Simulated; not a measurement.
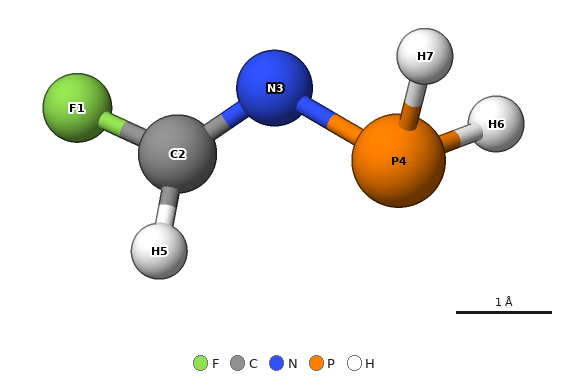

The structure as given in the input (ball-and-stick view, seen at a tilt; atoms are numbered from 1 in the order of the input).

**Run report: CH3FNP (charge +3), single-point calculation**

System: CH3FNP, charge +3, multiplicity 2.
Method: UKS PBE0-DH/def2-mTZVP.

Some settings of this run were made unusual or wrong on purpose. The geometry comes from this level: PBE0-D4/def2-TZVP.

Input file:
```yaml
crystal:
  periodic: [false, false, false]
  atoms:
    - {symbol: F, position_ang: [-0.870874, -2.286492, 0.286523]}
    - {symbol: C, position_ang: [-0.152608, -1.173912, 0.379049]}
    - {symbol: N, position_ang: [-0.443825, -0.177221, -0.304342]}
    - {symbol: P, position_ang: [0.583493, 1.211897, -0.081704]}
    - {symbol: H, position_ang: [0.659453, -1.300993, 1.101121]}
    - {symbol: H, position_ang: [0.752884, 1.498277, -1.462588]}
    - {symbol: H, position_ang: [-0.467223, 2.160443, 0.036142]}
basis:
  gaussian: {orbitals: def2-mTZVP, fitting: {mean_field: cc-pVTZ-jkfit}}
total_charge: 3
magnetization: {spin_polarized: true, initial_magnetization: 1}
hamiltonian: {xc: {name: PBE0-DH}}
```

Launch command:
```bash
dft run in.yaml --threads 2 --pin off --events-out ev --progress --plain --max-ram 4352MiB
```

Output:
```
Functional definition: PBE0-DH
  name "PBE0-DH"
  cite "Brémond & Adamo, J. Chem. Phys. 135, 024106 (2011) doi:10.1063/1.3604569"
  cite "Perdew, Burke & Ernzerhof, Phys. Rev. Lett. 77, 3865 (1996) doi:10.1103/PhysRevLett.77.3865"
  parameter a = 1/2
  parameter c = 1/8
  exchange = (1 - a)*pbe_x + a*exact_x
  correlation = (1 - c)*pbe_c + c*(mp2_os + mp2_ss)
448 factors; integrals over basis functions are off by at most 1.4e-1 eV
mean field evaluation 1: about -14465.3544 eV, gradient 1.0e2 eV
mean field evaluation 2: about -14465.3547 eV, gradient 1.0e2 eV
mean field evaluation 4: about -14501.6991 eV, gradient 5.7e1 eV
mean field evaluation 8: about -14516.7006 eV, gradient 4.8e0 eV
mean field evaluation 16: about -14517.2370 eV, gradient 2.7e-1 eV
mean field evaluation 32: about -14517.2424 eV, gradient 7.0e-5 eV
mean field evaluation 64: about -14517.5656 eV, gradient 8.9e-6 eV
mean field evaluation 96: about -14514.8201 eV, gradient 9.9e0 eV
mean field evaluation 128: about -14476.1685 eV, gradient 3.3e1 eV
mean field -14517.56564424 eV, -533.5106970663 hartree, gradient 8.9e-6 eV, S^2 1.443956; 5 other end points of the search recorded, 0 dependent functions left out
8 core orbitals not correlated: weight in the atoms' cores, before any rotation towards them, 1.000 or more for the frozen orbitals, at most 0.000 for the correlated occupied ones
reference -14517.56566000 eV, -533.5106976457 hartree; 11, 10 occupied and 69, 70 virtual orbitals, 448 factors
second order -18.43700682 eV of doubles, -0.00000000 eV of singles
Total energy: -14519.87028586 eV, -533.5953910837 hartree
```

Outcome:

```csv
quantity,value
outcome,converged
total energy,−14519.8703 eV
mean-field energy,−14517.5657 eV
⟨S²⟩,1.444
SCF solution under orbital rotations,stable
hardware,"2 threads of INTEL XEON PLATINUM @ 2.30GHz, 23 GiB of memory available, shared host"
wall time,5.5 s (CPU time 9.6 s)
peak memory,0.22 GiB
```

Diagnosis:

This input holds a deliberate fault: charge. The program still converged, but the numbers can't be taken as results for the intended system. ⟨S²⟩ is 1.44 against 0.75 for a pure state: the solution is spin-contaminated.

Hardware used: 2 threads of Intel Xeon Platinum 8581C. The machine was shared, and the program was a development build.
